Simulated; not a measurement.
# MgO: superlattices, part 2 of 4

Aim: for MgO, find the formation energy and gap of short-period superlattices. The parent is relaxed first.

DFT PBE, scalar-relativistic, plane waves, PAW. The steps go on from the part before.

**3. The relaxation**

input.yaml reads:

```yaml
crystal:
  lattice:
    - [3.3077869865, 0.0, 0.0]
    - [-1.6538934933, 2.8646275606, 0.0]
    - [0.0, 0.0, 4.98288167]
  atoms:
    - { symbol: Mg, position: [0.33333333, 0.66666667, 0.00215974] }
    - { symbol: Mg, position: [0.66666667, 0.33333333, 0.50215974] }
    - { symbol: O, position: [0.33333333, 0.66666667, 0.40244026] }
    - { symbol: O, position: [0.66666667, 0.33333333, 0.90244026] }
basis:
  ecutwfc: 420
kpoints:
  mp_grid: { grid: [12, 12, 6] }
hamiltonian:
  xc: pbe
scf:
  occupations: { method: gaussian, width: 0.02 }
output:
  forces: true
  stress: true
  eigenvalues: true
  write_density: true
  write_potential: true
  elf: true
  volumetric_format: npy
relax:
  adjacent_minimum: "off"
  f_tol: 0.005
  max_steps: 80
  cell: { stress_tol: 0.05 }
```

Launch:

```
$ dft run input.yaml --threads 2 --pin off --max-ram 5120MiB --backend cpu --events-out ev --progress --plain --runs-dir out
```

Log:

```text
Warning: RAYON_NUM_THREADS=2 ignored (pool sized by the plan → 2); use --threads N
Engine: dft, aarch64-unknown-linux-gnu
Pseudopotentials: kind: paw
Pseudopotential: Mg, paw, valence charge 10, recommended cutoff 420 eV (normal), Mg.paw
Pseudopotential: O, paw, valence charge 6, recommended cutoff 420 eV (normal), O.paw
Functional definition: PBE
  parameter kappa = 0.804
  parameter beta = 0.06672455060314922
  exchange = pbe_x(kappa = kappa, mu = beta*pi^2/3)
  correlation = pbe_c(beta = beta)
Crystal: 4 atoms, lattice volume = 47.216 Å³
Basis set: ecut = 420 eV, 929 PW (Γ), exchange–correlation on 48×48×72 points (8 copies of the dense FFT grid, shifted against one another)
Bands: 20, of which v1, the nominal top of the filled ones, is band 16 counted from 1 (15 counted from 0)
Symmetry: 12 space group operations
Space group: P63mc (ITA 186), of the structure as read, at distance tolerance 3.6e-5 Å
k-points: 76 of 864 (time reversal used)
Non-local potential: Mg, projectors of the file, l = 0: 3, l = 1: 2, l = 2: 1
Non-local potential: O, projectors of the file, l = 0: 2, l = 1: 2, l = 2: 1
PAW form: soft (Blöchl's): semilocal exchange-correlation on the pseudo side does not see the compensation charge
PAW one-centre angular grid: Mg, 110 points (default); XC on 64 Gauss nodes
PAW one-centre angular grid: O, 110 points (default); XC on 64 Gauss nodes
Initial density: superposition of atomic densities (neutral atoms: chi_scale 0, normalization atom), corrected by the library's trained network
Initial wavefunctions: pseudopotential atomic-orbital guess
Functional: x = pbe(κ = 0.804, μ = 0.2195149727645171), c = pbe(β = 0.06672455060314922)
SCF iter   1: F=—  HF=-4987.991373 eV  |F-HF|=—  |Δ(HF+E_count)|=         —  Δρ=1.19e-3  dr2=4.80e-4  ethr=1.77e-3  ⟨swp⟩=6.1  Hψ=7167  notcnv=0
preconditioner: auto → Resta (q_TF=auto, 2.557 Å⁻¹)  ε∞=3.3  [insulator: Δε(μ)=3.472 eV  Ē_g=14.173 eV  σ=0.020 eV  W_gap=1.00  n_scr=22 (ndim 8)  ℏωp=21.6 eV  f_vac=0.033  D(μ)=0.00/eV (n_scr^D=0)  ε∞_Penn≈3.3]
SCF iter   2: F=—  HF=-4987.991223 eV  |F-HF|=—  |Δ(HF+E_count)|=   1.51e-4  Δρ=4.55e-4  dr2=4.46e-5  ethr=1.50e-6  ⟨swp⟩=2.2  Hψ=3545  notcnv=0
SCF iter   3: F=—  HF=-4987.990999 eV  |F-HF|=—  |Δ(HF+E_count)|=   2.24e-4  Δρ=2.56e-4  dr2=2.12e-5  ethr=1.39e-7  ⟨swp⟩=2.1  Hψ=2567  notcnv=0
SCF iter   4: F=—  HF=-4987.991009 eV  |F-HF|=—  |Δ(HF+E_count)|=   1.04e-5  Δρ=6.92e-5  dr2=1.48e-6  ethr=6.63e-8  ⟨swp⟩=2.0  Hψ=2748  notcnv=0
SCF iter   5: F=—  HF=-4987.991010 eV  |F-HF|=—  |Δ(HF+E_count)|=   1.19e-6  Δρ=3.99e-5  dr2=6.40e-7  ethr=4.62e-9  ⟨swp⟩=2.0  Hψ=2736  notcnv=0
SCF iter   6: F=-4987.991010 eV  HF=-4987.991010 eV  |F-HF|=5.41e-9  |Δ(HF+E_count)|=   4.35e-8  Δρ=4.84e-6  dr2=6.91e-9  ethr=3.13e-10  ⟨swp⟩=6.6  Hψ=9407  notcnv=0
SCF 1 converged in 6 iterations: F = -4987.991010 eV  dr2 = 6.91e-9
relax step   1: F+E_penalty+E_count = -4987.99101046 eV  Δ(F+E_penalty+E_count) = +0.000e0 eV  max|allowed force component| = 7.643e-3 eV/Å  Δτ_max = 0.0000 Å  P = +3.346 GPa  Ω = 47.216 Å³  (6 SCF iters, dr2 threshold 1.00e-7 eV, accepted)
Crystal: 4 atoms, lattice volume = 47.818 Å³
Initial density: handed on by an earlier stage of this run
Initial wavefunctions: those handed on with the density
iter 1 solved again at ethr=2.85e-6 eV; its pass at ethr=3.10e-3 eV (dr2=9.12e-4 eV) is discarded
SCF iter   1: F=—  HF=-4987.999470 eV  |F-HF|=—  |Δ(HF+E_count)|=         —  Δρ=1.47e-3  dr2=9.01e-4  ethr=2.85e-6  ⟨swp⟩=1.2  Hψ=8125  notcnv=0
preconditioner: auto → Resta (q_TF=auto, 2.552 Å⁻¹)  ε∞=3.3  [insulator: Δε(μ)=3.420 eV  Ē_g=14.076 eV  σ=0.020 eV  W_gap=1.00  n_scr=22 (ndim 8)  ℏωp=21.5 eV  f_vac=0.040  D(μ)=0.00/eV (n_scr^D=0)  ε∞_Penn≈3.3]
SCF iter   2: F=—  HF=-4987.999276 eV  |F-HF|=—  |Δ(HF+E_count)|=   1.94e-4  Δρ=5.38e-4  dr2=1.04e-4  ethr=2.81e-6  ⟨swp⟩=2.0  Hψ=2059  notcnv=0
SCF iter   3: F=—  HF=-4987.999098 eV  |F-HF|=—  |Δ(HF+E_count)|=   1.78e-4  Δρ=2.84e-4  dr2=4.17e-5  ethr=3.24e-7  ⟨swp⟩=1.8  Hψ=2006  notcnv=0
SCF iter   4: F=—  HF=-4987.999111 eV  |F-HF|=—  |Δ(HF+E_count)|=   1.28e-5  Δρ=4.76e-5  dr2=1.23e-6  ethr=1.30e-7  ⟨swp⟩=2.1  Hψ=2044  notcnv=0
SCF iter   5: F=-4987.999112 eV  HF=-4987.999112 eV  |F-HF|=1.19e-7  |Δ(HF+E_count)|=   1.39e-6  Δρ=1.17e-5  dr2=5.97e-8  ethr=1.25e-9  ⟨swp⟩=9.2  Hψ=11343  notcnv=0
SCF 2 converged in 5 iterations: F = -4987.999112 eV  dr2 = 5.97e-8
  Residual-converged pass: ⟨swp⟩=1.0  Hψ=1824  notcnv=0  max |occ|·‖R‖ = 7.0e-9 eV (tolerance 1.0e-8 eV)  dr2=5.97e-8  dr2_onsite=1.50e-9  max |Δocc| = 0.0e0
relax step   2: F+E_penalty+E_count = -4987.99911211 eV  Δ(F+E_penalty+E_count) = -8.102e-3 eV  max|allowed force component| = 2.451e-2 eV/Å  Δτ_max = 0.0030 Å  P = +1.768 GPa  Ω = 47.818 Å³  energy of the carried Pulay correction = -1.815e-3 eV  (5 SCF iters, dr2 threshold 4.00e-7 eV, accepted)
Crystal: 4 atoms, lattice volume = 48.596 Å³
Basis set: ecut = 420 eV, 953 PW (Γ), exchange–correlation on 48×48×72 points (8 copies of the dense FFT grid, shifted against one another)
iter 1 solved again at ethr=4.82e-6 eV; its pass at ethr=3.10e-3 eV (dr2=1.54e-3 eV) is discarded
SCF iter   1: F=—  HF=-4988.002183 eV  |F-HF|=—  |Δ(HF+E_count)|=         —  Δρ=2.05e-3  dr2=1.52e-3  ethr=4.82e-6  ⟨swp⟩=2.0  Hψ=9282  notcnv=0
preconditioner: auto → Resta (q_TF=auto, 2.545 Å⁻¹)  ε∞=3.3  [insulator: Δε(μ)=3.366 eV  Ē_g=13.953 eV  σ=0.020 eV  W_gap=1.00  n_scr=22 (ndim 8)  ℏωp=21.3 eV  f_vac=0.042  D(μ)=0.00/eV (n_scr^D=0)  ε∞_Penn≈3.3]
SCF iter   2: F=—  HF=-4988.001932 eV  |F-HF|=—  |Δ(HF+E_count)|=   2.51e-4  Δρ=8.78e-4  dr2=2.35e-4  ethr=4.76e-6  ⟨swp⟩=2.0  Hψ=2245  notcnv=0
SCF iter   3: F=—  HF=-4988.001780 eV  |F-HF|=—  |Δ(HF+E_count)|=   1.52e-4  Δρ=4.17e-4  dr2=7.92e-5  ethr=7.34e-7  ⟨swp⟩=1.9  Hψ=1904  notcnv=0
SCF iter   4: F=—  HF=-4988.001803 eV  |F-HF|=—  |Δ(HF+E_count)|=   2.24e-5  Δρ=7.58e-5  dr2=2.87e-6  ethr=2.48e-7  ⟨swp⟩=2.0  Hψ=1976  notcnv=0
SCF iter   5: F=-4988.001805 eV  HF=-4988.001805 eV  |F-HF|=2.04e-7  |Δ(HF+E_count)|=   2.74e-6  Δρ=1.64e-5  dr2=1.34e-7  ethr=1.25e-9  ⟨swp⟩=10.8  Hψ=13277  notcnv=0
SCF 3 converged in 5 iterations: F = -4988.001805 eV  dr2 = 1.34e-7
relax step   3: F+E_penalty+E_count = -4988.00180545 eV  Δ(F+E_penalty+E_count) = -2.693e-3 eV  max|allowed force component| = 3.172e-2 eV/Å  Δτ_max = 0.0069 Å  P = -0.088 GPa  Ω = 48.596 Å³  energy of the carried Pulay correction = -4.125e-3 eV  (5 SCF iters, dr2 threshold 4.00e-7 eV, accepted)
Crystal: 4 atoms, lattice volume = 48.623 Å³
iter 1 solved again at ethr=1.62e-6 eV; its pass at ethr=3.10e-3 eV (dr2=5.18e-4 eV) is discarded
SCF iter   1: F=—  HF=-4988.002436 eV  |F-HF|=—  |Δ(HF+E_count)|=         —  Δρ=1.44e-3  dr2=4.56e-4  ethr=1.62e-6  ⟨swp⟩=2.0  Hψ=8405  notcnv=0
preconditioner: auto → Resta (q_TF=auto, 2.545 Å⁻¹)  ε∞=3.3  [insulator: Δε(μ)=3.409 eV  Ē_g=13.952 eV  σ=0.020 eV  W_gap=1.00  n_scr=22 (ndim 8)  ℏωp=21.3 eV  f_vac=0.036  D(μ)=0.00/eV (n_scr^D=0)  ε∞_Penn≈3.3]
SCF iter   2: F=—  HF=-4988.002439 eV  |F-HF|=—  |Δ(HF+E_count)|=   3.72e-6  Δρ=7.84e-4  dr2=1.44e-4  ethr=1.43e-6  ⟨swp⟩=1.0  Hψ=1520  notcnv=0
SCF iter   3: F=—  HF=-4988.002464 eV  |F-HF|=—  |Δ(HF+E_count)|=   2.44e-5  Δρ=1.75e-4  dr2=1.10e-5  ethr=4.51e-7  ⟨swp⟩=2.0  Hψ=2444  notcnv=0
SCF iter   4: F=—  HF=-4988.002282 eV  |F-HF|=—  |Δ(HF+E_count)|=   1.82e-4  Δρ=4.60e-5  dr2=6.60e-7  ethr=3.44e-8  ⟨swp⟩=2.0  Hψ=2321  notcnv=0
SCF iter   5: F=-4988.002282 eV  HF=-4988.002282 eV  |F-HF|=3.29e-8  |Δ(HF+E_count)|=   6.93e-7  Δρ=9.75e-6  dr2=3.46e-8  ethr=1.97e-10  ⟨swp⟩=6.2  Hψ=9675  notcnv=0
SCF 4 converged in 5 iterations: F = -4988.002282 eV  dr2 = 3.46e-8
relax step   4: F+E_penalty+E_count = -4988.00228225 eV  Δ(F+E_penalty+E_count) = -4.768e-4 eV  max|allowed force component| = 1.511e-4 eV/Å  Δτ_max = 0.0081 Å  P = -0.006 GPa  Ω = 48.623 Å³  energy of the carried Pulay correction = -4.205e-3 eV  (5 SCF iters, dr2 threshold 6.29e-8 eV, accepted)
Initial wavefunctions: pseudopotential atomic-orbital guess (no wavefunctions were taken with the density)
iter 1 solved again at ethr=1.45e-7 eV; its pass at ethr=3.10e-3 eV (dr2=4.63e-5 eV) is discarded
SCF iter   1: F=—  HF=-4988.007800 eV  |F-HF|=—  |Δ(HF+E_count)|=         —  Δρ=3.16e-4  dr2=6.20e-6  ethr=1.45e-7  ⟨swp⟩=3.9  Hψ=11386  notcnv=0
preconditioner: auto → Resta (q_TF=auto, 2.545 Å⁻¹)  ε∞=3.3  [insulator: Δε(μ)=3.408 eV  Ē_g=13.949 eV  σ=0.020 eV  W_gap=1.00  n_scr=22 (ndim 8)  ℏωp=21.3 eV  f_vac=0.038  D(μ)=0.00/eV (n_scr^D=0)  ε∞_Penn≈3.3]
SCF iter   2: F=—  HF=-4988.007708 eV  |F-HF|=—  |Δ(HF+E_count)|=   9.14e-5  Δρ=1.52e-4  dr2=1.73e-6  ethr=1.94e-8  ⟨swp⟩=2.0  Hψ=2584  notcnv=0
SCF iter   3: F=—  HF=-4988.007736 eV  |F-HF|=—  |Δ(HF+E_count)|=   2.75e-5  Δρ=6.05e-5  dr2=1.95e-7  ethr=5.41e-9  ⟨swp⟩=2.0  Hψ=1915  notcnv=0
SCF iter   4: F=—  HF=-4988.007740 eV  |F-HF|=—  |Δ(HF+E_count)|=   4.52e-6  Δρ=2.54e-6  dr2=1.66e-9  ethr=6.09e-10  ⟨swp⟩=2.0  Hψ=2128  notcnv=0
SCF iter   5: F=—  HF=-4988.007740 eV  |F-HF|=—  |Δ(HF+E_count)|=   4.45e-9  Δρ=6.56e-7  dr2=1.50e-10  ethr=5.18e-12  ⟨swp⟩=2.0  Hψ=2558  notcnv=0
SCF iter   6: F=-4988.007740 eV  HF=-4988.007740 eV  |F-HF|=3.00e-11  |Δ(HF+E_count)|=  1.05e-10  Δρ=2.58e-7  dr2=1.44e-11  ethr=1.00e-12  ⟨swp⟩=6.0  Hψ=7390  notcnv=0
SCF 5 converged in 6 iterations: F = -4988.007740 eV  dr2 = 1.44e-11
relax step   5: F+E_penalty+E_count = -4988.00774020 eV  Δ(F+E_penalty+E_count) = -5.458e-3 eV  max|allowed force component| = 1.186e-4 eV/Å  Δτ_max = 0.0000 Å  P = +0.185 GPa  Ω = 48.623 Å³  stress off target by 3.19e-1 GPa  SCF on the basis re-selected at this cell (its energy is not comparable with the rows above)  (6 SCF iters)
basis re-selected at this cell: Δ(F+E_penalty+E_count) = -5.458e-3 eV, ΔP = +0.191 GPa vs the last step (what re-selecting the basis moved, of the pressure what is left beyond the Pulay correction that the steps carried, after the strain that the cell walked since its last selection, with what the two solves' SCF thresholds leave and, on support functions, any second-order correction that the steps lacked; it is no measure of the basis error at this ecutwfc). This SCF's stress stands 3.19e-1 GPa from its target on what of the cell is left free (relax.cell.stress_tol is 5.00e-2 GPa) and its largest allowed force component is 1.19e-4 eV/Å (relax.f_tol is 5.00e-3 eV/Å): not within both, so this SCF does not close the relaxation
Crystal: 4 atoms, lattice volume = 48.711 Å³
iter 1 solved again at ethr=1.54e-7 eV; its pass at ethr=3.10e-3 eV (dr2=4.92e-5 eV) is discarded
SCF iter   1: F=—  HF=-4988.007775 eV  |F-HF|=—  |Δ(HF+E_count)|=         —  Δρ=4.52e-4  dr2=4.42e-5  ethr=1.54e-7  ⟨swp⟩=3.2  Hψ=8708  notcnv=0
preconditioner: auto → Resta (q_TF=auto, 2.544 Å⁻¹)  ε∞=3.3  [insulator: Δε(μ)=3.409 eV  Ē_g=13.934 eV  σ=0.020 eV  W_gap=1.00  n_scr=22 (ndim 8)  ℏωp=21.3 eV  f_vac=0.037  D(μ)=0.00/eV (n_scr^D=0)  ε∞_Penn≈3.3]
SCF iter   2: F=—  HF=-4988.007592 eV  |F-HF|=—  |Δ(HF+E_count)|=   1.83e-4  Δρ=2.40e-4  dr2=1.27e-5  ethr=1.38e-7  ⟨swp⟩=2.3  Hψ=2284  notcnv=0
SCF iter   3: F=—  HF=-4988.007596 eV  |F-HF|=—  |Δ(HF+E_count)|=   4.17e-6  Δρ=8.54e-5  dr2=2.83e-6  ethr=3.96e-8  ⟨swp⟩=2.9  Hψ=2839  notcnv=0
SCF iter   4: F=-4988.007596 eV  HF=-4988.007596 eV  |F-HF|=7.14e-8  |Δ(HF+E_count)|=   2.48e-7  Δρ=1.64e-5  dr2=1.10e-7  ethr=7.94e-10  ⟨swp⟩=6.8  Hψ=9883  notcnv=0
SCF 6 converged in 4 iterations: F = -4988.007596 eV  dr2 = 1.10e-7
relax step   6: F+E_penalty+E_count = -4988.00759602 eV  Δ(F+E_penalty+E_count) = +1.442e-4 eV  max|allowed force component| = 4.617e-3 eV/Å  Δτ_max = 0.0021 Å  P = +0.020 GPa  Ω = 48.711 Å³  energy of the carried Pulay correction = -2.730e-4 eV  (4 SCF iters, dr2 threshold 2.54e-7 eV, accepted)
iter 1 solved again at ethr=1.04e-7 eV; its pass at ethr=3.10e-3 eV (dr2=3.33e-5 eV) is discarded
SCF iter   1: F=—  HF=-4988.008113 eV  |F-HF|=—  |Δ(HF+E_count)|=         —  Δρ=4.85e-5  dr2=1.91e-7  ethr=1.04e-7  ⟨swp⟩=4.0  Hψ=11541  notcnv=0
preconditioner: auto → Resta (q_TF=auto, 2.544 Å⁻¹)  ε∞=3.3  [insulator: Δε(μ)=3.410 eV  Ē_g=13.935 eV  σ=0.020 eV  W_gap=1.00  n_scr=22 (ndim 8)  ℏωp=21.3 eV  f_vac=0.037  D(μ)=0.00/eV (n_scr^D=0)  ε∞_Penn≈3.3]
SCF iter   2: F=—  HF=-4988.007928 eV  |F-HF|=—  |Δ(HF+E_count)|=   1.85e-4  Δρ=2.36e-5  dr2=7.04e-8  ethr=5.96e-10  ⟨swp⟩=3.1  Hψ=3267  notcnv=0
SCF iter   3: F=—  HF=-4988.007930 eV  |F-HF|=—  |Δ(HF+E_count)|=   1.44e-6  Δρ=8.15e-6  dr2=1.57e-8  ethr=2.20e-10  ⟨swp⟩=2.0  Hψ=1994  notcnv=0
SCF iter   4: F=—  HF=-4988.007930 eV  |F-HF|=—  |Δ(HF+E_count)|=   9.62e-8  Δρ=2.32e-6  dr2=1.15e-9  ethr=4.91e-11  ⟨swp⟩=2.0  Hψ=2119  notcnv=0
SCF iter   5: F=—  HF=-4988.007930 eV  |F-HF|=—  |Δ(HF+E_count)|=   7.34e-9  Δρ=9.56e-7  dr2=1.65e-10  ethr=3.60e-12  ⟨swp⟩=3.0  Hψ=2756  notcnv=0
SCF iter   6: F=-4988.007930 eV  HF=-4988.007930 eV  |F-HF|=3.64e-12  |Δ(HF+E_count)|=   1.84e-9  Δρ=1.07e-7  dr2=3.53e-12  ethr=1.00e-12  ⟨swp⟩=6.0  Hψ=7101  notcnv=0
SCF 7 converged in 6 iterations: F = -4988.007930 eV  dr2 = 3.53e-12
relax step   7: F+E_penalty+E_count = -4988.00792961 eV  Δ(F+E_penalty+E_count) = -3.336e-4 eV  max|allowed force component| = 4.756e-3 eV/Å  Δτ_max = 0.0000 Å  P = +0.026 GPa  Ω = 48.711 Å³  stress off target by 3.81e-2 GPa  SCF on the basis re-selected at this cell (its energy is not comparable with the rows above)  (6 SCF iters)
basis re-selected at this cell: Δ(F+E_penalty+E_count) = -3.336e-4 eV, ΔP = +0.005 GPa vs the last step (what re-selecting the basis moved, of the pressure what is left beyond the Pulay correction that the steps carried, after the strain that the cell walked since its last selection, with what the two solves' SCF thresholds leave and, on support functions, any second-order correction that the steps lacked; it is no measure of the basis error at this ecutwfc). This SCF's stress stands 3.81e-2 GPa from its target on what of the cell is left free (relax.cell.stress_tol is 5.00e-2 GPa) and its largest allowed force component is 4.76e-3 eV/Å (relax.f_tol is 5.00e-3 eV/Å): within both
SCF converged after 6 iterations
Free energy (F): -4988.007930 eV
Harris-Foulkes:  -4988.007930 eV  (|F-HF|=3.64e-12)
Internal energy: -4988.007930 eV  (E = F + TS)
E sigma→0 (E₀):  -4988.007930 eV
Fermi energy:    6.393802 eV
--- Per-component energies (eV) ---
  E_band       = -679.082333
  E_kinetic    = 507.271537
  E_local      = -3766.949825  (includes V_loc(G=0)·N_el)
  E_nonlocal   = 285.995559
  E_hartree    = 1343.280785
  E_xc         = -208.737816
  E_vxc        = -267.258009  (∫ρ·V_xc dr)
  E_paw        = -899.879079  (= ΣΔE_a)
  E_vpaw       = -124.708122  (= ΣTr[D̂ρ^β])
  E_aug_tail   = 0.004959  (compensation charges beyond the density's cutoff)
  E_ewald      = -2248.994049
  E_smearing   = -0.000000  (= −TS)
  E_closure    = 0.000000  (closes the sum)
  Σ components = -4988.007930   (vs F -4988.007930, Δ=0.00e0)
--- Forces (eV/Å), atoms counted from 1 ---
  atom   1  Mg    -0.00000000     0.00000000     0.00475209
  atom   2  Mg     0.00000000    -0.00000000     0.00475209
  atom   3  O     -0.00000000     0.00000000    -0.00475986
  atom   4  O      0.00000000    -0.00000000    -0.00475986
  max |Σ_I F_I| component: 1.56e-5 eV/Å
--- Stress (GPa, compression-positive) ---
        0.038107       0.000000      -0.000000
        0.000000       0.038107       0.000000
       -0.000000       0.000000       0.000443
  P = ⅓ Tr σ = 0.0256 GPa (0.256 kbar)
--- Band table (eV; the first three rows and the last of 76) ---
  k-point 0: bands = ["-67.1862", "-67.1828", "-33.9797", "-33.9385", "-33.9330", "-33.9330", "-33.9260", "-33.9260", "-11.3829", "-10.6467", "1.5715", "4.0881", "4.0881", "4.3785", "4.3785", "4.6887", "8.0989", "13.0599", "14.7252", "18.8685"]
  k-point 1: bands = ["-67.1860", "-67.1830", "-33.9769", "-33.9413", "-33.9325", "-33.9325", "-33.9265", "-33.9265", "-11.3364", "-10.6992", "1.7144", "4.1070", "4.1070", "4.3171", "4.3581", "4.3581", "8.5244", "12.5572", "15.2515", "18.8849"]
  k-point 2: bands = ["-67.1854", "-67.1837", "-33.9695", "-33.9489", "-33.9312", "-33.9312", "-33.9278", "-33.9278", "-11.2074", "-10.8399", "2.1272", "3.5503", "4.1588", "4.1588", "4.3034", "4.3034", "9.4584", "11.6071", "16.3008", "18.9932"]
  k-point 75: bands = ["-67.1829", "-67.1829", "-33.9671", "-33.9671", "-33.9434", "-33.9434", "-33.9391", "-33.9391", "-10.5852", "-10.5852", "2.2468", "2.2468", "2.7371", "2.7371", "4.3452", "4.3452", "13.1392", "13.1392", "14.4922", "14.4922"]
--- Relaxed structure (5 steps of the walk, 5 accepted, 2 SCFs on fresh bases) ---
  F+E_penalty+E_count = -4988.00792961 eV   max|allowed force component| = 4.756e-3 eV/Å   (the final SCF, on the basis selected at the relaxed cell)
  cell:  # Å, volume = 48.7115 Å³
    - [3.315086747206827, 2.893124250530409e-11, 5.269606908030059e-18]
    - [-1.6575433736284686, 2.870949338815768, -2.509991125723089e-18]
    - [7.938185795325866e-18, 2.1710503368274783e-19, 5.1181270715075735]
  atoms:
    - { symbol: Mg, position: [0.3333333333333333, 0.6666666666666667, 0.006183244042120875] }
    - { symbol: Mg, position: [0.6666666666666666, 0.33333333333333337, 0.5061832440421207] }
    - { symbol: O, position: [0.3333333333333333, 0.6666666666666667, 0.398416755957879] }
    - { symbol: O, position: [0.6666666666666666, 0.33333333333333337, 0.8984167559578791] }
```

It took 26 s on 2 threads of Arm Neoverse V1, shared host; peak memory 0.38 GiB.

The steps of the relaxation:

| step | energy from step 1 (eV/cell) | largest force component (eV/Å) | pressure (GPa) | volume (Å³) |
| --- | --- | --- | --- | --- |
| 1 | 0.0000 | 0.0076 | 3.35 | 47.22 |
| 2 | -0.0081 | 0.0245 | 1.77 | 47.82 |
| 3 | -0.0108 | 0.0317 | -0.09 | 48.60 |
| 4 | -0.0113 | 0.0002 | -0.01 | 48.62 |
| 5 | -0.0167 | 0.0001 | 0.18 | 48.62 |
| 6 | -0.0166 | 0.0046 | 0.02 | 48.71 |
| 7 | -0.0169 | 0.0048 | 0.03 | 48.71 |

Step 1 is the start. Steps 5, 7 each repeat the geometry before them on a plane-wave basis chosen anew, so the energy can jump there without any move.

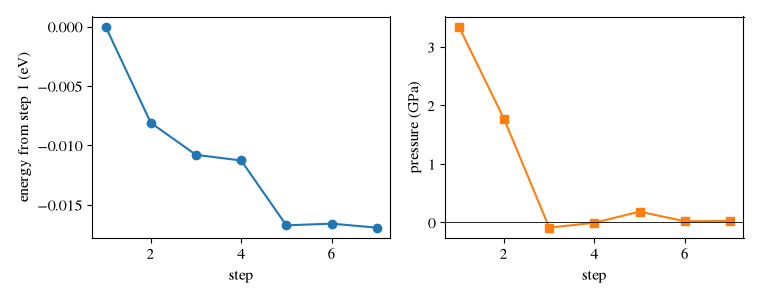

Energy and pressure along the relaxation.

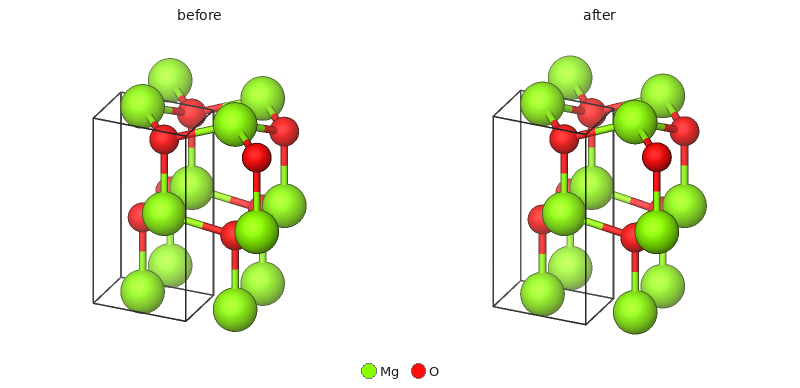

The structure before (left) and after (right) the relaxation, drawn at the same scale.

|  | before | after | change |
| --- | --- | --- | --- |
| a (Å) | 3.308 | 3.315 | +0.2 % |
| b (Å) | 3.308 | 3.315 | +0.2 % |
| c (Å) | 4.983 | 5.118 | +2.7 % |
| volume (Å³/atom) | 11.80 | 12.18 | +3.2 % |
| shortest distance (Å) | 1.973 | 1.992 | +0.9 % |
| space group (0.01 Å) | P6_3mc | P6_3mc | same |

The run keeps the 12 symmetry operations of the start, so it could not have lowered the symmetry.

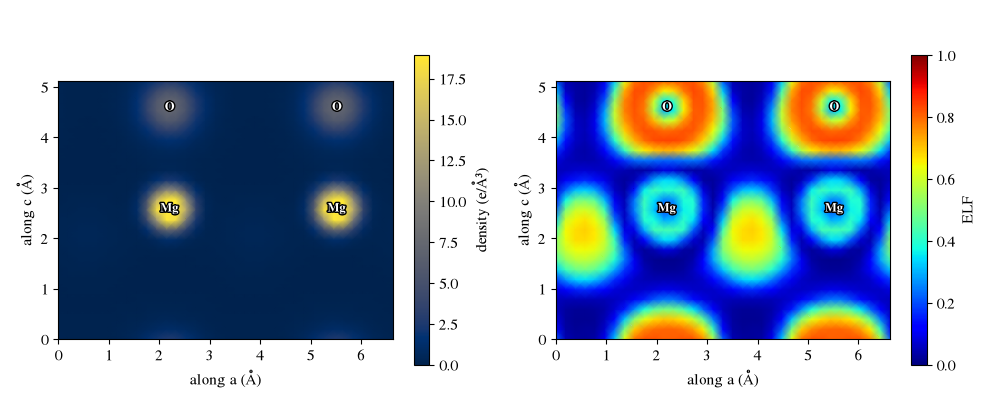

Density (left) and ELF (right) in a lattice plane of the grid's cell (edges 3.32 and 5.12 Å, at 0.333 of the third edge), which holds Mg and O. Only atoms in the plane are labelled; the density scale stops at 18.94 e/Å³. Both are smooth fields of the valence electrons: close to the nuclei they are not physical.

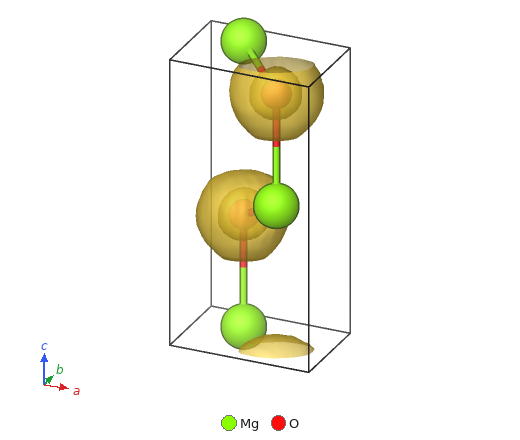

Surface of ELF = 0.78, drawn in one cell.

The highest ELF values outside the cores: 0.84 in the shell around O, 0.7 Å from O.

(Continued in part 3 of 4.)
